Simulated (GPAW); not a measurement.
Consider I.

The calculation's input:

```
from ase.calculators.mixing import SumCalculator
from ase.filters import FrechetCellFilter
from ase.io import read, write
from ase.optimize import LBFGS
from ase.units import Bohr
from dftd4.ase import DFTD4
from gpaw import GPAW, PW, setup_paths
from gpaw.elf import elf_from_dft_calculation

setup_paths.insert(0, '.')

atoms = read('I.xyz')

calc = GPAW(mode=PW(600),
            xc='GGA_X_OPTX+GGA_C_LYP',
            kpts={'size': (5, 5, 6), 'gamma': True},
            occupations={'name': 'fermi-dirac', 'width': 0.05},
            nbands=10,
            convergence={'density': 1e-05, 'energy': 1e-05},
            maxiter=150,
            txt='gpaw.txt')
atoms.calc = SumCalculator([calc, DFTD4(method='olyp')])
opt = LBFGS(FrechetCellFilter(atoms), trajectory='relax.traj', logfile='-')
done = opt.run(fmax=0.05, steps=100)
calc.write('gs.gpw')
write('result.traj', atoms)
print('Converged:', done)
print('Cell:', atoms.cell.cellpar().round(4))
print('Volume:', round(atoms.get_volume(), 4))
print(atoms.get_scaled_positions().round(5))

# fields on the real-space grid
write('density.cube', atoms, data=calc.get_pseudo_density() * Bohr**3)
write('potential.cube', atoms, data=calc.get_electrostatic_potential())
write('elf.cube', atoms, data=elf_from_dft_calculation(calc).data)
```

Command:

```sh
gpaw-setup -f GGA_X_OPTX+GGA_C_LYP I
OMP_NUM_THREADS=1 python run.py
```

Below, planes, directions and counts refer to the conventional cell (a = 3.11 Å, b = 3.27 Å, c = 4.36 Å, α = 70.17°, β = 69.12°, γ = 89.71°).

The fields are those of the relaxed geometry.

Space group P-1; a structure from a database of computed crystals, not necessarily the ambient phase.

All numbers below come from GPAW Kohn-Sham DFT of a periodic cell, OLYP with D4, PAW data sets made by gpaw-setup for the functional in GPAW.

**What will maps of the valence pseudo-density and electron localisation function show?**

I–I (3.11 Å): ρ is about 0.26 e/Å³ halfway; the ELF peaks at about 0.60 in the valence shell of I, 1.2 Å from its nucleus, and is about 0.40 at the midpoint.

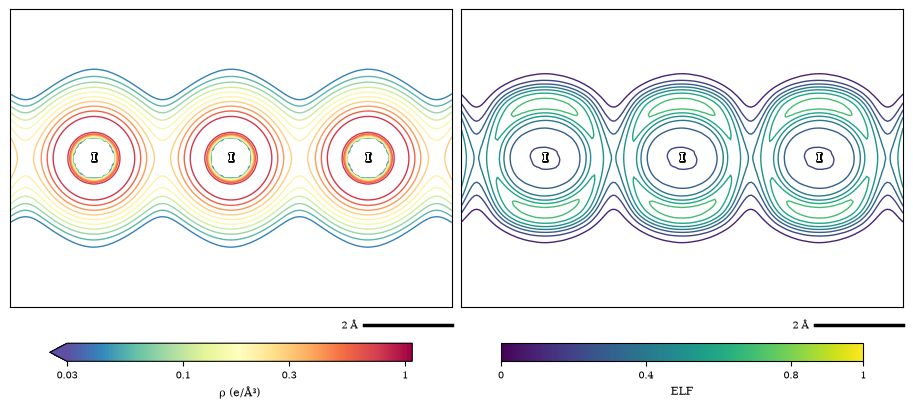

Computed valence pseudo-density and electron localisation function on the (011̄) plane of the conventional cell, in this order. 

The OLYP+D4 cell relaxation behind this took 2.3 min (wall time) on one thread of Arm Neoverse V2. The host was shared with other jobs.
